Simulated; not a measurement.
# Cost against accuracy in the optics of WS2, part 2 of 2

How far do the settings move the optical read-outs of WS2?

DFT, PBE, plane-wave PAW, default files, scalar-relativistic, independent-particle optical response without local fields.

So far. Step 5 (Settings drawn wide): The static polarisability stays at 6.59 Å, the least direct gap stays at 1.81 eV, the onset stays at 1.81 eV and the strongest peak stays at 3.05 eV, at about the same cost. Step 7 (Uniaxial strain, x +6.0 %): The static polarisability goes from 6.59 to 7.22 Å, the least direct gap goes from 1.81 to 1.52 eV, the onset goes from 1.81 to 1.52 eV and the strongest peak goes from 3.05 to 3.09 eV, at 2.3 times the base run's time.

**8. Functional LDA**

The cell stays as it is, so only the potential changes with the functional.

This step: DFT, LDA, plane-wave PAW, default files, scalar-relativistic, independent-particle optical response without local fields.

The input, input.yaml:

```yaml
crystal:
  lattice:
    - [3.1873855034, 0.0, 0.0]
    - [-1.5936927517, 2.7603568176, 0.0]
    - [0.0, 0.0, 18.14]
  atoms:
    - { symbol: W, position: [0.0, 0.0, 0.5] }
    - { symbol: S, position: [0.3333333333, 0.6666666667, 0.4133872889] }
    - { symbol: S, position: [0.3333333333, 0.6666666667, 0.5866127111] }
kpoints:
  mp_grid: { grid: [10, 10, 1] }
scf:
  occupations: { method: fixed }
hamiltonian:
  xc: lda
  pseudopotentials: { kind: paw }
output:
  optics:
    e_range: [0, 20]
    de: 0.05
    sigma: 0.1
    nscf_kmesh: { grid: [18, 18, 1] }
    bands: { spectra_wanted_up_to: 20 }
```

Started as:

```bash
dft run input.yaml --threads 4 --pin off --max-ram 8192MiB --backend cpu --events-out ev --progress --plain --runs-dir out
```

Numbers of over 12 decimals in the logs are rounded to 6 here.

The log of the run:

```text
[...]
Crystal: 3 atoms, lattice volume = 159.602 Å³
Basis set: ecut = 420 eV, 3145 PW (Γ)
Bands: 17, of which v1, the nominal top of the filled ones, is band 13 counted from 1 (12 counted from 0)
[...]
k-points: 14 of 100 (time reversal used)
[...]
SCF 1 converged in 10 iterations: F = -11871.523281 eV  dr2 = 1.14e-13
[...]
SCF converged after 10 iterations
Free energy (F): -11871.523281 eV
[...]
Fermi energy:    -0.410056 eV
[...]
(head of the table of spectra)
# eps_inf(xx yy zz) = 5.679846 5.679846 3.417576
# eps_inf_bands = all
# eps_inf_summed_bands(xx yy zz) = 5.667913 5.667913 3.406865
# eps_inf_completed(xx yy zz) = 5.679846 5.679846 3.417576
# k_sum = mesh_cells
# eps2_relative_error = 0.0008
# eps_inf_relative_error = 0.0038
# f_sum_n_eff(xx yy zz) = 21.828618 21.828618 22.020778 of n_electrons = 26.000000
# f_sum_n_eff_momentum_only(xx yy zz) = 22.781439 22.781439 22.905377
# n_bands = 67
# n_bands_set_by = photon_energy
# valid_up_to_ev = 27.030132
# evaluated_top_ev = 103.950000
# all_electron_strengths = true
# band_completion = completed
# lanczos_steps = 7
# wanted_up_to_ev = 20.000000
# change_inside_cells = 0.0011 (estimated)
```

Elapsed: 28 s, on 4 threads of Arm Neoverse V2, shared host; peak memory 1 GiB.

This step gave:

```
static polarisability along x                         : 6.756 Å
onset (0.5 % absorbance, or the direct gap if higher) : 1.790 eV
strongest absorbance peak                             : 3.047 eV
peak absorbance                                       : 25.32 %
least direct gap on the mesh                          : 1.790 eV
bands summed                                          : 67
spectra valid up to                                   : 27.03 eV
program's estimate of the k-sum error in Im epsilon   : 0.08 %
electrons in the f-sum                                : 21.83
```

The absorbance of the free sheet has structure finer than the step of the table below, so its rows give means over 1 eV, whole bins alone (the curve runs from 0 to 20 eV). Peaks (eV: height): base run 3.0: 25.1, 4.2: 19.2, 5.7: 17.9, 6.6: 18.7, 7.3: 17.1, 10.2: 14.6, 11.2: 16.6; functional LDA 3.0: 25.3, 4.0: 19.5, 4.5: 18.3, 5.5: 17.9, 6.5: 18.9, 7.3: 17.1, 11.2: 16.1.

The runs together. Table of absorbance of the free sheet by photon energy; means over each step:

| photon energy (eV) | base run (%) | functional LDA (%) |
| --- | --- | --- |
| 1 | 0 | 0 |
| 2 | 2.92 | 2.99 |
| 3 | 16.3 | 16.6 |
| 4 | 14.1 | 15.0 |
| 5 | 16.1 | 16.4 |
| 6 | 15.0 | 15.2 |
| 7 | 15.6 | 15.2 |
| 8 | 9.86 | 9.82 |
| 9 | 9.75 | 10.1 |
| 10 | 12.2 | 12.0 |
| 11 | 13.4 | 13.3 |
| 12 | 11.3 | 10.7 |
| 13 | 10.3 | 9.98 |
| 14 | 8.18 | 7.90 |
| 15 | 6.56 | 6.39 |
| 16 | 5.98 | 5.89 |
| 17 | 3.96 | 3.76 |
| 18 | 3.28 | 3.18 |
| 19 | 2.06 | 2.01 |

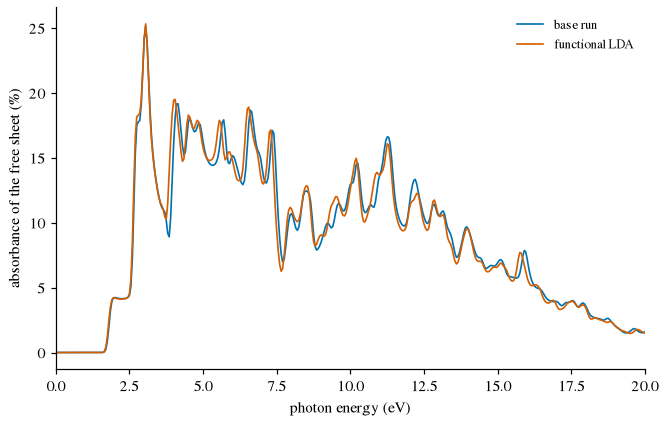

Absorbance of the free sheet, plotted against photon energy.

The static polarisability goes from 6.59 to 6.76 Å, the least direct gap goes from 1.81 to 1.79 eV, the onset goes from 1.81 to 1.79 eV and the strongest peak stays at 3.05 eV, at about the same cost.

**9. Cost and result**

Missteps, static runs and runs along another axis are left out of this table.

Times are for 4 threads of Arm Neoverse V2, shared host. Results by setting:

| no. | run | static polarisability along x (Å) | onset (0.5 % absorbance, or the direct gap if higher) (eV) | strongest absorbance peak (eV) | time | memory (GiB) |
| --- | --- | --- | --- | --- | --- | --- |
| 1 | spectrum | 6.591 | 1.810 | 3.046 | 28 s | 1.0 |
| 2 | coarser mesh, 6×6×1 | 6.592 | 1.810 | 3.047 | 8.3 s | 0.71 |
| 3 | settings drawn wide | 6.591 | 1.810 | 3.046 | 28 s | 1.0 |
| 4 | uniaxial strain, x +6.0 % | 7.220 | 1.518 | 3.095 | 64 s | 1.5 |
| 5 | functional LDA | 6.756 | 1.790 | 3.047 | 28 s | 1.0 |

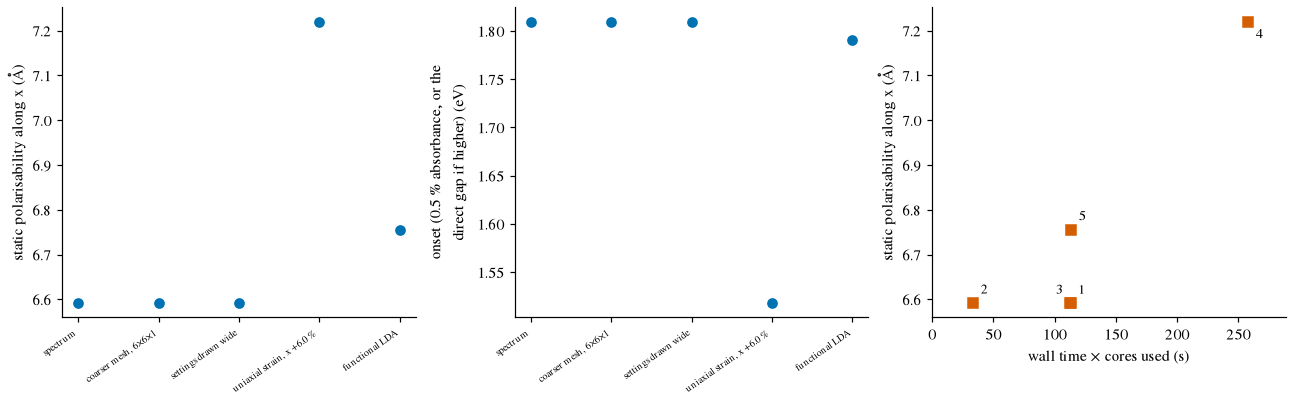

The series as plots; the last panel sets the first result against cost, with the runs numbered as in the table.

**10. Outcome**

```json
{
  "static polarisability along x": "6.59 Å",
  "onset (0.5 % absorbance, or the direct gap if higher)": "1.81 eV",
  "strongest absorbance peak": "3.05 eV",
  "peak absorbance": "25.1 %"
}
```

What this shows: The static polarisability, missteps apart, moves most in “uniaxial strain, x +6.0 %” (+10 %) and “functional LDA” (+2 %). It changes by under 1 % in “coarser mesh, 6×6×1” and “settings drawn wide”. Lines 0.1 eV wide carry a tail of absorption under the direct gap, past the threshold already at 1.72 eV. Across the runs of step 9 the static polarisability along x runs from 6.59 Å (spectrum) to 7.22 Å (uniaxial strain, x +6.0 %), while the wall time spans a factor of 7.7. Excitons and phonon-assisted transitions are missing, and so are local fields; PBE gaps are as a rule too small, which pulls the onset down and the polarisability up. In the base run ε includes the program's bounded estimate of what the bands above those summed add. Spin-orbit coupling is left out although heavy atoms are present. In the base run the cell is 18.1 Å high, and the in-plane polarisability is (ε − 1) times that height over 4π; a run in another cell uses its own height.

[Logs are printed without paths, hosts, clocks, repeated set-up lines and the standing remarks that a program may print on its own settings, such as how far it seeks lower states.]

[Hosts, paths, dates, database ids (printed as entryN), source tags and the programs' standing remarks are cut or masked in the printed files.]
